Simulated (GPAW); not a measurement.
# Birefringence of AlN

AlN (space group P6₃mc, No. 186); a = 3.113 Å and c = 4.981 Å. The run used PBE in GPAW, in the random-phase approximation with local fields, on a mesh of 18 × 18 × 12 k-points.

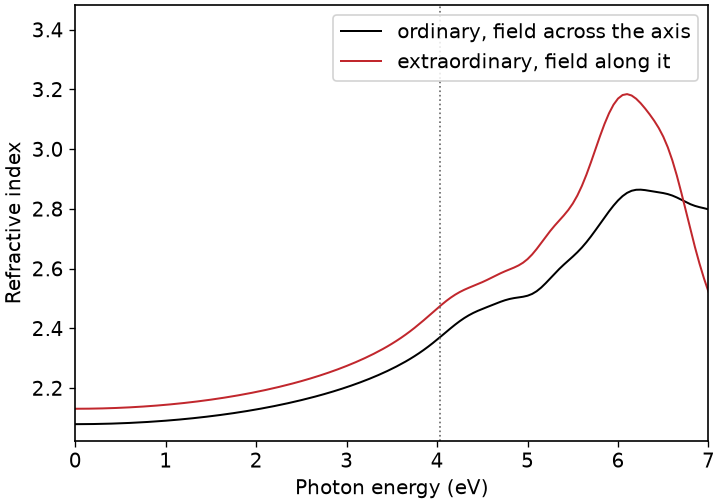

| photon energy (eV) | ordinary | extraordinary | difference |
| --- | --- | --- | --- |
| 0 | 2.079 | 2.131 | 0.052 |
| 1 | 2.091 | 2.144 | 0.053 |
| 2 | 2.129 | 2.187 | 0.058 |
| 3 | 2.203 | 2.275 | 0.072 |

In this calculation the crystal is optically positive below the gap: light polarised along the optic axis sees the higher index, and the difference far below the gap is 0.052. At 3.9 eV, just below the smallest vertical gap on the mesh of 4.04 eV, it is 0.101. The dotted line marks that gap.

Small bumps, above all near the onset, can be left over from the k-mesh. Excitons, which would raise the index near the gap, are left out. PBE as a rule gives too small a gap, and with it too large a refractive index.

Measured cost of this study's runs, whether or not they are used above (GPAW, PBE, AlN, 4 atoms, cutoff 450 eV), all on 1 thread of Arm Neoverse V2, shared host:

| run | k-mesh | local-field cutoff | wall time |
| --- | --- | --- | --- |
| SCF | 8×8×5 | – | 6.8 s |
| states at fixed density | 18×18×12 | – | 2.9 min |
| dielectric function | 18×18×12 | 60 eV | 18 s |

Each time is that of one step. Some steps read the files of earlier runs, which need not all be listed here.
